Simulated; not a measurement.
# Zone-centre vibrations of ZnO

Zincite (ZnO), hexagonal, space group P6₃mc (No. 186), a = 3.181 Å and c = 5.144 Å. The modes were computed with LDA by linear response. Each line is drawn with a width of 6 cm⁻¹, chosen for the plot; the lines are those of transverse modes, and the longitudinal ones of polar modes lie higher.

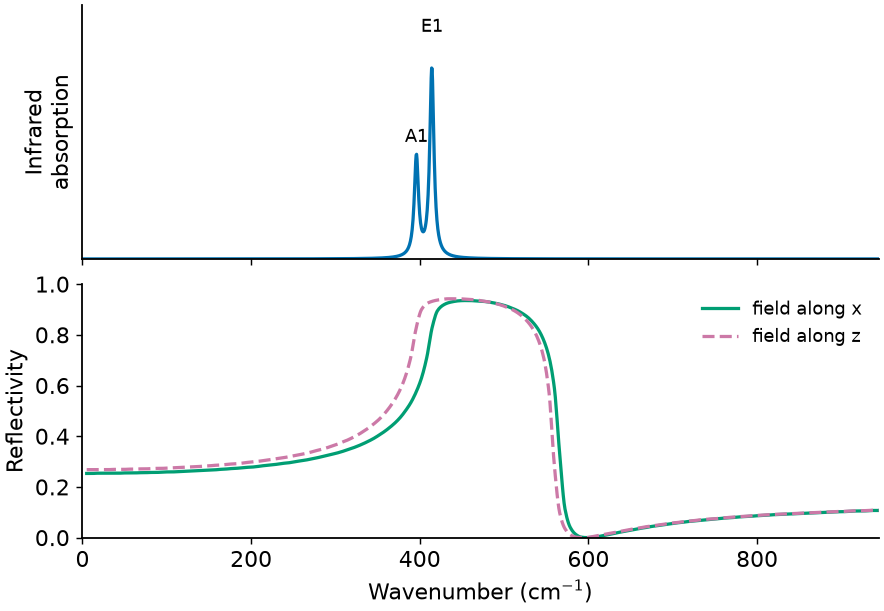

The primitive cell has four atoms, so there are 9 optical modes at the zone centre; they fall on six frequencies. The strongest infrared line is the E1 one at 414.3 cm⁻¹. With the field along x more than 80 % of the light is reflected from about 415 to 545 cm⁻¹: the reststrahlen band. The reflectivity treats each mode as an oscillator whose damping is assumed to be 2 % of its frequency.

```
frequency (cm⁻¹)  modes  infrared (strongest = 100)
            90.2      2                           0
           262.9      1                           0
           396.0      1                          53
           414.3      2                         100
           446.6      2                           0
           558.8      1                           0
```

Cost of the run (DFPT phonons, LDA, ZnO, 4 atoms, k-mesh 9×9×6, cutoff 1142.9 eV): 3.7 min of wall time on 4 threads of Arm Neoverse V1, shared host.
